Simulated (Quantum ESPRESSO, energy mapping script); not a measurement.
**MnPt: J from the energies of magnetic orders**

How strongly do the moments of MnPt couple under PBE, QE, GBRV? The plan is to run several orders and fit a Heisenberg model.

Program: Quantum ESPRESSO 7.5. Level of theory: PBE; plane waves, collinear spin, no spin–orbit coupling. Results are calculated unless marked as measured.

### Step 1. Starting point

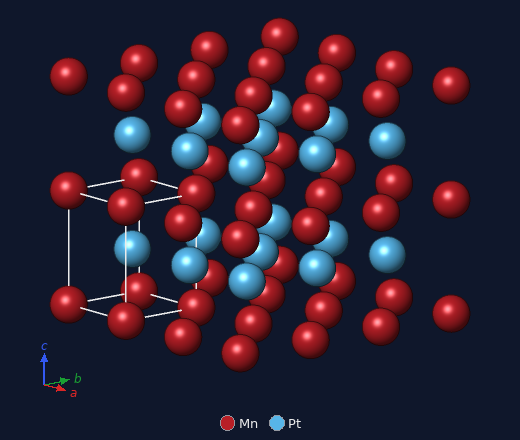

The cell as given, from a free direction (manganese red, platinum blue). 3×3×2 cells are drawn. Some periodic images of atoms are drawn too.

Coordinates:

```cif
data_structure
_symmetry_space_group_name_H-M 'P4/mmm'
_symmetry_Int_Tables_number 123
_cell_length_a 2.8300
_cell_length_b 2.8300
_cell_length_c 3.6600
_cell_angle_alpha 90.000
_cell_angle_beta 90.000
_cell_angle_gamma 90.000
_cell_volume 29.31
loop_
_atom_site_label
_atom_site_type_symbol
_atom_site_symmetry_multiplicity
_atom_site_Wyckoff_symbol
_atom_site_fract_x
_atom_site_fract_y
_atom_site_fract_z
_atom_site_occupancy
Mn1 Mn 1 a 0.00000 0.00000 0.00000 1
Pt1 Pt 1 d 0.50000 0.50000 0.50000 1
```

A plain semilocal functional is the cheapest rung. It tends to spread open shells too far. These runs use Quantum ESPRESSO.

### Step 2. Parallel start in cell A (4 atoms)

The parallel order is the zero of energy for this cell and mesh.

The potential files are GBRV's for PBE; pw.x takes the functional from them.

pw.in reads:

```
&control
  calculation = 'scf'
  prefix = 'pw'
  outdir = './tmp/'
  pseudo_dir = './pseudo/'
  verbosity = 'low'
/
&system
  ibrav = 0
  nat = 4
  ntyp = 2
  ecutwfc = 45
  ecutrho = 360
  nbnd = 52
  occupations = 'smearing'
  smearing = 'fd'
  degauss = 0.00734986
  nspin = 2
  starting_magnetization(1) = 0.2333
/
&electrons
  conv_thr = 1.0e-08
  electron_maxstep = 120
  mixing_beta = 0.3
  mixing_mode = 'plain'
/
ATOMIC_SPECIES
  Mn 54.9380 Mn.upf
  Pt 195.0840 Pt.upf
CELL_PARAMETERS angstrom
  -2.83000000 0.00000000 0.00000000
  0.00000000 2.83000000 3.66000000
  0.00000000 2.83000000 -3.66000000
ATOMIC_POSITIONS crystal
  Mn 0.00000000 0.00000000 0.00000000
  Mn 0.00000000 0.50000000 0.50000000
  Pt 0.50000000 0.50000000 0.00000000
  Pt 0.50000000 0.00000000 0.50000000
K_POINTS automatic
  12 8 8 0 0 0
```

Command:

```
$ OMP_NUM_THREADS=1 mpirun -n 8 pw.x -nk 8 -in pw.in > pw.out
```

Output:

```text
Program PWSCF v.7.5 starts
[...]
unit-cell volume          =     395.6221 (a.u.)^3
     number of atoms/cell      =            4
[...]
number of electrons       =        62.00
     number of Kohn-Sham states=           52
     kinetic-energy cutoff     =      45.0000  Ry
     charge density cutoff     =     360.0000  Ry
     scf convergence threshold =      1.0E-08
[...]
Exchange-correlation=  SLA  PW   PBX  PBC
[...]
atomic species   magnetization
[...]
8 Sym. Ops., with inversion, found
[...]
number of k points=   147  Fermi-Dirac smearing, width (Ry)=  0.0073
[...]
iteration #  1     ecut=    45.00 Ry     beta= 0.30
[...]
total energy              =    -843.18389257 Ry
     estimated scf accuracy    <       4.74818107 Ry
     total magnetization       =     4.92 Bohr mag/cell
     absolute magnetization    =     5.31 Bohr mag/cell
     iteration #  2     ecut=    45.00 Ry     beta= 0.30
[...]
total energy              =    -843.44330817 Ry
     estimated scf accuracy    <       1.78314266 Ry
     total magnetization       =     6.64 Bohr mag/cell
     absolute magnetization    =     6.70 Bohr mag/cell
     iteration #  3     ecut=    45.00 Ry     beta= 0.30
[...]
total energy              =    -843.64266994 Ry
     estimated scf accuracy    <       2.29284989 Ry
     total magnetization       =     5.78 Bohr mag/cell
     absolute magnetization    =     5.97 Bohr mag/cell
     iteration #  4     ecut=    45.00 Ry     beta= 0.30
[...]
total energy              =    -843.88991797 Ry
     estimated scf accuracy    <       0.05696495 Ry
     total magnetization       =     7.70 Bohr mag/cell
     absolute magnetization    =     7.79 Bohr mag/cell
     iteration #  5     ecut=    45.00 Ry     beta= 0.30
[...]
total energy              =    -843.90033363 Ry
     estimated scf accuracy    <       0.02418993 Ry
     total magnetization       =     7.76 Bohr mag/cell
     absolute magnetization    =     7.86 Bohr mag/cell
     iteration #  6     ecut=    45.00 Ry     beta= 0.30
[...]
total energy              =    -843.90572161 Ry
     estimated scf accuracy    <       0.00698541 Ry
     total magnetization       =     8.19 Bohr mag/cell
     absolute magnetization    =     8.36 Bohr mag/cell
     iteration #  7     ecut=    45.00 Ry     beta= 0.30
[...]
total energy              =    -843.90687478 Ry
     estimated scf accuracy    <       0.00212129 Ry
     total magnetization       =     8.22 Bohr mag/cell
     absolute magnetization    =     8.39 Bohr mag/cell
     iteration #  8     ecut=    45.00 Ry     beta= 0.30
[...]
total energy              =    -843.90738736 Ry
     estimated scf accuracy    <       0.00173575 Ry
     total magnetization       =     8.28 Bohr mag/cell
     absolute magnetization    =     8.46 Bohr mag/cell
     iteration #  9     ecut=    45.00 Ry     beta= 0.30
[...]
total energy              =    -843.90770078 Ry
     estimated scf accuracy    <       0.00014432 Ry
     total magnetization       =     8.36 Bohr mag/cell
     absolute magnetization    =     8.56 Bohr mag/cell
     iteration # 10     ecut=    45.00 Ry     beta= 0.30
[...]
total energy              =    -843.90772136 Ry
     estimated scf accuracy    <       0.00004977 Ry
     total magnetization       =     8.37 Bohr mag/cell
     absolute magnetization    =     8.57 Bohr mag/cell
     iteration # 11     ecut=    45.00 Ry     beta= 0.30
[...]
total energy              =    -843.90773434 Ry
     estimated scf accuracy    <       0.00001165 Ry
     total magnetization       =     8.38 Bohr mag/cell
     absolute magnetization    =     8.58 Bohr mag/cell
     iteration # 12     ecut=    45.00 Ry     beta= 0.30
[...]
total energy              =    -843.90773556 Ry
     estimated scf accuracy    <       0.00000197 Ry
     total magnetization       =     8.38 Bohr mag/cell
     absolute magnetization    =     8.58 Bohr mag/cell
     iteration # 13     ecut=    45.00 Ry     beta= 0.30
[...]
total energy              =    -843.90773620 Ry
     estimated scf accuracy    <       0.00000005 Ry
     total magnetization       =     8.38 Bohr mag/cell
     absolute magnetization    =     8.58 Bohr mag/cell
     iteration # 14     ecut=    45.00 Ry     beta= 0.30
[...]
total energy              =    -843.90773623 Ry
     estimated scf accuracy    <       0.00000002 Ry
     total magnetization       =     8.38 Bohr mag/cell
     absolute magnetization    =     8.58 Bohr mag/cell
     iteration # 15     ecut=    45.00 Ry     beta= 0.30
[...]
Magnetic moment per site  (integrated on atomic sphere of radius R)
     atom   1 (R=0.395)  charge= 13.6094  magn=  3.7409
     atom   2 (R=0.395)  charge= 13.6094  magn=  3.7409
     atom   3 (R=0.395)  charge= 13.8948  magn=  0.3689
     atom   4 (R=0.395)  charge= 13.8948  magn=  0.3689
     End of self-consistent calculation
     Number of k-points >= 100: set verbosity='high' to print the bands.
     the Fermi energy is    18.9577 ev
!    total energy              =    -843.90773625 Ry
     estimated scf accuracy    <          2.9E-10 Ry
     smearing contrib. (-TS)   =      -0.00631258 Ry
     internal energy E=F+TS    =    -843.90142366 Ry
     The total energy is F=E-TS. E is the sum of the following terms:
     one-electron contribution =    -238.14554822 Ry
     hartree contribution      =     161.99529951 Ry
     xc contribution           =    -167.27223631 Ry
     ewald contribution        =    -600.47893865 Ry
     total magnetization       =     8.38 Bohr mag/cell
     absolute magnetization    =     8.58 Bohr mag/cell
     convergence has been achieved in  15 iterations
=------------------------------------------------------------------------------=
   JOB DONE.
=------------------------------------------------------------------------------=
```

Run time: 77 s. Hardware: 8 MPI ranks of Arm Neoverse V2, shared host; peak memory 1.2 GiB; 10 min of CPU time.

Spin moment in the sphere by atom:

```tsv
atom	spin moment in the sphere (μB)
Mn1	3.74
Mn2	3.74
Pt3	0.37
Pt4	0.37
```

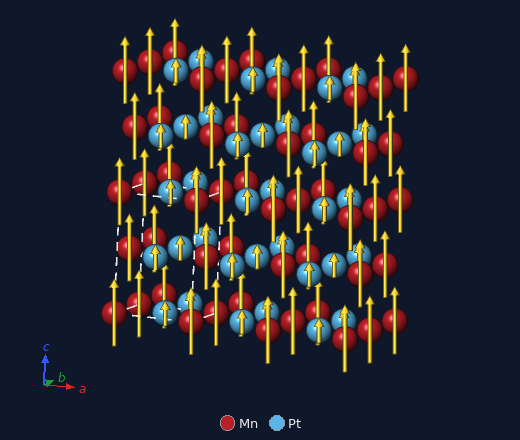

Spin moment in the sphere as arrows, the longest 3.74 μB. Up and down stand for the sign. Arrows give size and sign along the axis of quantisation, drawn up and down the page. Each arrow also spans its atom, so small moments look longer than they are. 3×2×2 cells are drawn. Some periodic images of atoms are drawn too.

The run ends ferromagnetic.

### Step 3. Run 2 (compensated +−; cell A, 4 atoms)

This order reverses 2 of the 4 neighbours at 2.83 Å, 2 of the 2 neighbours at 3.66 Å and 4 of the 4 neighbours at 4.00 Å, counted for an average magnetic atom.

pw.in, as its differences from that of step 2:

```diff
@@ -10,6 +10,6 @@
   nat = 4
-  ntyp = 2
+  ntyp = 3
   ecutwfc = 45
   ecutrho = 360
-  nbnd = 52
+  nbnd = 49
   occupations = 'smearing'
@@ -19,2 +19,3 @@
   starting_magnetization(1) = 0.2333
+  starting_magnetization(2) = -0.2333
 /
@@ -27,3 +28,4 @@
 ATOMIC_SPECIES
-  Mn 54.9380 Mn.upf
+  Mn1 54.9380 Mn.upf
+  Mn2 54.9380 Mn.upf
   Pt 195.0840 Pt.upf
@@ -34,4 +36,4 @@
 ATOMIC_POSITIONS crystal
-  Mn 0.00000000 0.00000000 0.00000000
-  Mn 0.00000000 0.50000000 0.50000000
+  Mn1 0.00000000 0.00000000 0.00000000
+  Mn2 0.00000000 0.50000000 0.50000000
   Pt 0.50000000 0.50000000 0.00000000
```

Output:

```text
[banner, memory and clock lines left out]
Program PWSCF v.7.5 starts
[...]
unit-cell volume          =     395.6221 (a.u.)^3
     number of atoms/cell      =            4
[...]
number of electrons       =        62.00
     number of Kohn-Sham states=           49
     kinetic-energy cutoff     =      45.0000  Ry
     charge density cutoff     =     360.0000  Ry
     scf convergence threshold =      1.0E-08
[...]
Exchange-correlation=  SLA  PW   PBX  PBC
[...]
atomic species   magnetization
[...]
8 Sym. Ops., with inversion, found
[...]
number of k points=   147  Fermi-Dirac smearing, width (Ry)=  0.0073
[...]
iteration #  1     ecut=    45.00 Ry     beta= 0.30
[...]
total energy              =    -843.23096038 Ry
     estimated scf accuracy    <       4.67254430 Ry
     total magnetization       =     0.00 Bohr mag/cell
     absolute magnetization    =     5.43 Bohr mag/cell
     iteration #  2     ecut=    45.00 Ry     beta= 0.30
[...]
total energy              =    -843.48725073 Ry
     estimated scf accuracy    <       1.62898685 Ry
     total magnetization       =    -0.00 Bohr mag/cell
     absolute magnetization    =     6.62 Bohr mag/cell
     iteration #  3     ecut=    45.00 Ry     beta= 0.30
[...]
total energy              =    -843.64937377 Ry
     estimated scf accuracy    <       2.36050970 Ry
     total magnetization       =     0.00 Bohr mag/cell
     absolute magnetization    =     5.81 Bohr mag/cell
[...]
total energy              =    -843.91454230 Ry
[...]
iteration # 13     ecut=    45.00 Ry     beta= 0.30
[...]
total energy              =    -843.91454250 Ry
     estimated scf accuracy    <       0.00000001 Ry
     total magnetization       =    -0.00 Bohr mag/cell
     absolute magnetization    =     7.85 Bohr mag/cell
     iteration # 14     ecut=    45.00 Ry     beta= 0.30
[...]
Magnetic moment per site  (integrated on atomic sphere of radius R)
     atom   1 (R=0.395)  charge= 13.6052  magn=  3.6953
     atom   2 (R=0.395)  charge= 13.6052  magn= -3.6953
     atom   3 (R=0.395)  charge= 13.8916  magn=  0.0000
     atom   4 (R=0.395)  charge= 13.8916  magn=  0.0000
     End of self-consistent calculation
     Number of k-points >= 100: set verbosity='high' to print the bands.
     the Fermi energy is    19.1435 ev
!    total energy              =    -843.91454251 Ry
     estimated scf accuracy    <          3.8E-09 Ry
     smearing contrib. (-TS)   =      -0.00672446 Ry
     internal energy E=F+TS    =    -843.90781805 Ry
     The total energy is F=E-TS. E is the sum of the following terms:
     one-electron contribution =    -237.97812173 Ry
     hartree contribution      =     161.76234254 Ry
     xc contribution           =    -167.21310021 Ry
     ewald contribution        =    -600.47893865 Ry
     total magnetization       =    -0.00 Bohr mag/cell
     absolute magnetization    =     7.85 Bohr mag/cell
     convergence has been achieved in  14 iterations
```

Elapsed: 69 s, on 8 MPI ranks; peak memory 1.2 GiB.

Spin moment in the sphere by atom:

```tsv
atom	spin moment in the sphere (μB)
Mn1	3.70
Mn2	-3.70
Pt3	0.00
Pt4	0.00
```

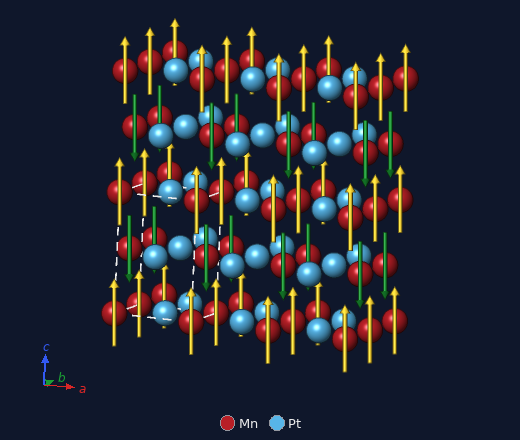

Spin moment in the sphere as arrows, the longest 3.70 μB. Up and down stand for the sign. Arrows give size and sign along the axis of quantisation, drawn up and down the page. The two directions have two colours. 3×2×2 cells are drawn. Some periodic images of atoms are drawn too.

The run ends antiferromagnetic, 44.90 meV a magnetic atom below the parallel order of its cell (energies taken at zero occupation width, not the printed F).

### Step 4. Order 3: parallel, cell B of 4 atoms

A new cell needs its own zero of energy.

This run holds the same structure in another cell (b 4.626 → 2.830 Å, c 4.626 → 7.320 Å, α 104.6 → 90.0°).

pw.in reads:

```
&control
  calculation = 'scf'
  prefix = 'pw'
  outdir = './tmp/'
  pseudo_dir = './pseudo/'
  verbosity = 'low'
/
&system
  ibrav = 0
  nat = 4
  ntyp = 2
  ecutwfc = 45
  ecutrho = 360
  nbnd = 52
  occupations = 'smearing'
  smearing = 'fd'
  degauss = 0.00734986
  nspin = 2
  starting_magnetization(1) = 0.2333
/
&electrons
  conv_thr = 1.0e-08
  electron_maxstep = 120
  mixing_beta = 0.3
  mixing_mode = 'plain'
/
ATOMIC_SPECIES
  Mn 54.9380 Mn.upf
  Pt 195.0840 Pt.upf
CELL_PARAMETERS angstrom
  2.83000000 0.00000000 0.00000000
  0.00000000 2.83000000 0.00000000
  0.00000000 0.00000000 7.32000000
ATOMIC_POSITIONS crystal
  Mn 0.00000000 0.00000000 0.00000000
  Mn 0.00000000 0.00000000 0.50000000
  Pt 0.50000000 0.50000000 0.25000000
  Pt 0.50000000 0.50000000 0.75000000
K_POINTS automatic
  12 12 5 0 0 0
```

Output:

```text
[banner, memory and clock lines left out]
Program PWSCF v.7.5 starts
[...]
unit-cell volume          =     395.6221 (a.u.)^3
     number of atoms/cell      =            4
[...]
number of electrons       =        62.00
     number of Kohn-Sham states=           52
     kinetic-energy cutoff     =      45.0000  Ry
     charge density cutoff     =     360.0000  Ry
[...]
internal energy E=F+TS    =    -843.90216596 Ry
     The total energy is F=E-TS. E is the sum of the following terms:
     one-electron contribution =    -238.14318209 Ry
     hartree contribution      =     161.99315702 Ry
     xc contribution           =    -167.27320224 Ry
     ewald contribution        =    -600.47893865 Ry
     total magnetization       =     8.39 Bohr mag/cell
     absolute magnetization    =     8.59 Bohr mag/cell
     convergence has been achieved in  14 iterations
[key lines of the parts left out:]
!    total energy              =    -843.90806029 Ry
the Fermi energy is    18.9565 ev
```

Elapsed: 40 s, on 8 MPI ranks; peak memory 1 GiB; 5.3 min of CPU time.

The run ends ferromagnetic. For each magnetic atom its energy differs from the parallel run of the first cell by -3.63 meV, an error that one common reference would have brought in.

### Step 5. Order 4: compensated +−, cell B of 4 atoms

This order reverses 0 of the 4 neighbours at 2.83 Å, 2 of the 2 neighbours at 3.66 Å and 0 of the 4 neighbours at 4.00 Å, counted for an average magnetic atom.

pw.in, as its differences from that of step 4:

```diff
@@ -10,6 +10,6 @@
   nat = 4
-  ntyp = 2
+  ntyp = 3
   ecutwfc = 45
   ecutrho = 360
-  nbnd = 52
+  nbnd = 49
   occupations = 'smearing'
@@ -19,2 +19,3 @@
   starting_magnetization(1) = 0.2333
+  starting_magnetization(2) = -0.2333
 /
@@ -27,3 +28,4 @@
 ATOMIC_SPECIES
-  Mn 54.9380 Mn.upf
+  Mn1 54.9380 Mn.upf
+  Mn2 54.9380 Mn.upf
   Pt 195.0840 Pt.upf
@@ -34,4 +36,4 @@
 ATOMIC_POSITIONS crystal
-  Mn 0.00000000 0.00000000 0.00000000
-  Mn 0.00000000 0.00000000 0.50000000
+  Mn1 0.00000000 0.00000000 0.00000000
+  Mn2 0.00000000 0.00000000 0.50000000
   Pt 0.50000000 0.50000000 0.25000000
```

Output:

```text
[banner, memory and clock lines left out]
Program PWSCF v.7.5 starts
[...]
unit-cell volume          =     395.6221 (a.u.)^3
     number of atoms/cell      =            4
[...]
number of electrons       =        62.00
     number of Kohn-Sham states=           49
     kinetic-energy cutoff     =      45.0000  Ry
     charge density cutoff     =     360.0000  Ry
[...]
internal energy E=F+TS    =    -843.91099298 Ry
     The total energy is F=E-TS. E is the sum of the following terms:
     one-electron contribution =    -238.12294216 Ry
     hartree contribution      =     161.94893842 Ry
     xc contribution           =    -167.25805059 Ry
     ewald contribution        =    -600.47893865 Ry
     total magnetization       =     0.00 Bohr mag/cell
     absolute magnetization    =     8.13 Bohr mag/cell
     convergence has been achieved in  14 iterations
[key lines of the parts left out:]
!    total energy              =    -843.91722686 Ry
the Fermi energy is    19.0472 ev
```

It took 39 s on 8 MPI ranks; peak memory 1.1 GiB; 5.1 min of CPU time.

The run ends antiferromagnetic, 61.20 meV a magnetic atom below the parallel order of its cell (energies taken at zero occupation width, not the printed F).

### Step 6. Order 5: parallel, cell C of 4 atoms

A new cell needs its own zero of energy.

This run holds the same structure in another cell (a 2.830 → 3.660 Å, b 2.830 → 4.002 Å, c 7.320 → 4.002 Å).

pw.in reads:

```
&control
  calculation = 'scf'
  prefix = 'pw'
  outdir = './tmp/'
  pseudo_dir = './pseudo/'
  verbosity = 'low'
/
&system
  ibrav = 0
  nat = 4
  ntyp = 2
  ecutwfc = 45
  ecutrho = 360
  nbnd = 52
  occupations = 'smearing'
  smearing = 'fd'
  degauss = 0.00734986
  nspin = 2
  starting_magnetization(1) = 0.2333
/
&electrons
  conv_thr = 1.0e-08
  electron_maxstep = 120
  mixing_beta = 0.3
  mixing_mode = 'plain'
/
ATOMIC_SPECIES
  Mn 54.9380 Mn.upf
  Pt 195.0840 Pt.upf
CELL_PARAMETERS angstrom
  0.00000000 0.00000000 -3.66000000
  2.83000000 2.83000000 0.00000000
  2.83000000 -2.83000000 0.00000000
ATOMIC_POSITIONS crystal
  Mn 0.00000000 0.00000000 0.00000000
  Mn 0.00000000 0.50000000 0.50000000
  Pt 0.50000000 0.50000000 0.00000000
  Pt 0.50000000 0.00000000 0.50000000
K_POINTS automatic
  9 8 8 0 0 0
```

Output:

```text
[banner, memory and clock lines left out]
Program PWSCF v.7.5 starts
[...]
unit-cell volume          =     395.6221 (a.u.)^3
     number of atoms/cell      =            4
[...]
number of electrons       =        62.00
     number of Kohn-Sham states=           52
     kinetic-energy cutoff     =      45.0000  Ry
     charge density cutoff     =     360.0000  Ry
[...]
internal energy E=F+TS    =    -843.90045825 Ry
     The total energy is F=E-TS. E is the sum of the following terms:
     one-electron contribution =    -238.15282198 Ry
     hartree contribution      =     162.00437891 Ry
     xc contribution           =    -167.27307652 Ry
     ewald contribution        =    -600.47893865 Ry
     total magnetization       =     8.38 Bohr mag/cell
     absolute magnetization    =     8.58 Bohr mag/cell
     convergence has been achieved in  14 iterations
[key lines of the parts left out:]
!    total energy              =    -843.90735958 Ry
the Fermi energy is    18.9676 ev
```

Run time: 39 s. Hardware: 8 MPI ranks; peak memory 0.97 GiB; 5.2 min of CPU time.

The run ends ferromagnetic. For each magnetic atom its energy differs from the parallel run of the first cell by 4.57 meV, an error that one common reference would have brought in.

(Continued in part 2 of 2.)

[Logs and program files are shortened in this print: banners, set-up blocks, solver, clock and traceback lines can be left out without a mark of their own.]

[Logs are printed without paths, hosts, clocks, repeated set-up lines and the standing remarks that a program may print on its own settings, such as how far it seeks lower states.]

[Hosts, paths, dates, database ids (printed as entryN), source tags and the programs' standing remarks are cut or masked in the printed files.]

[Where a cell is said to come from a database of computed structures, the database is the Materials Project.]
